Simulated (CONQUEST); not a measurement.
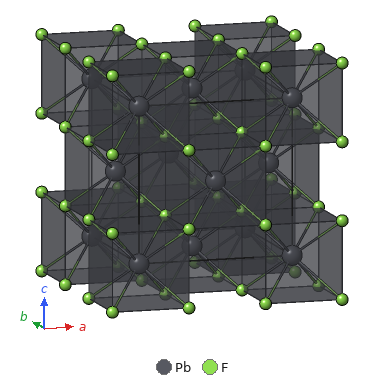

System: PbF₂, space group Fm-3m (No. 225). The picture shows the conventional cell.

The given structure:
```yaml
crystal:
  lattice:
    - [4.19125, 0.00000, 0.00000]
    - [0.00000, 4.19125, 0.00000]
    - [0.00000, 0.00000, 5.92732]
  atoms:
    - { symbol: Pb, position: [0.00000, 0.00000, 0.00000] }
    - { symbol: Pb, position: [0.50000, 0.50000, 0.50000] }
    - { symbol: F, position: [0.00000, 0.50000, 0.25000] }
    - { symbol: F, position: [0.50000, 0.00000, 0.75000] }
    - { symbol: F, position: [0.00000, 0.50000, 0.75000] }
    - { symbol: F, position: [0.50000, 0.00000, 0.25000] }
```

Computed with CONQUEST 1.3: DFT in numerical atomic orbitals with pseudopotentials, no spin polarisation; energies at scaled volumes of the given cell, shape and fractions fixed, counted from the fit's minimum, third-order Birch-Murnaghan fit. Level: PBE.

k mesh 6×6×5; occupations Fermi–Dirac; smearing width 0.05 eV; potentials PseudoDojo NC PBE; program settings basis DZP, grid points 48,48,64.

Describe the result: the energy against volume. The volume takes the values 16.31, 16.66, 17.01, 17.35, 17.70, 18.05, 18.39 Å³/atom.

A third-order Birch–Murnaghan fit gives V0 = 17.91 Å³/atom, B0 = 74.2 GPa and B′ = 4.4. The energy is 39.19 meV/atom at volume 16.31 Å³/atom and 2.89 meV/atom at 18.39 Å³/atom; the lowest computed point is at volume 18.05 Å³/atom (0.20 meV/atom), and no other minimum shows.

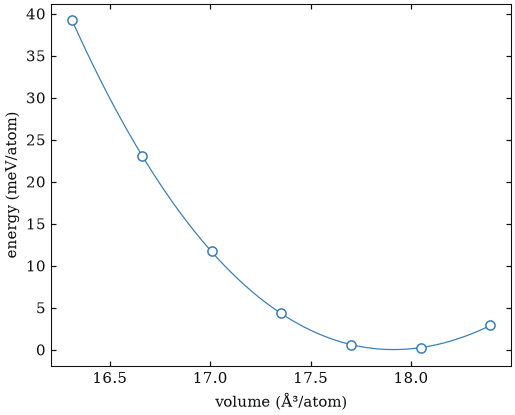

Limits of the calculation: spin-orbit coupling left out, heavy elements.

The PBE equation of state behind this needed 4.9 min on one thread of AMD EPYC 9R45 (Zen 5). The host was shared with other jobs.
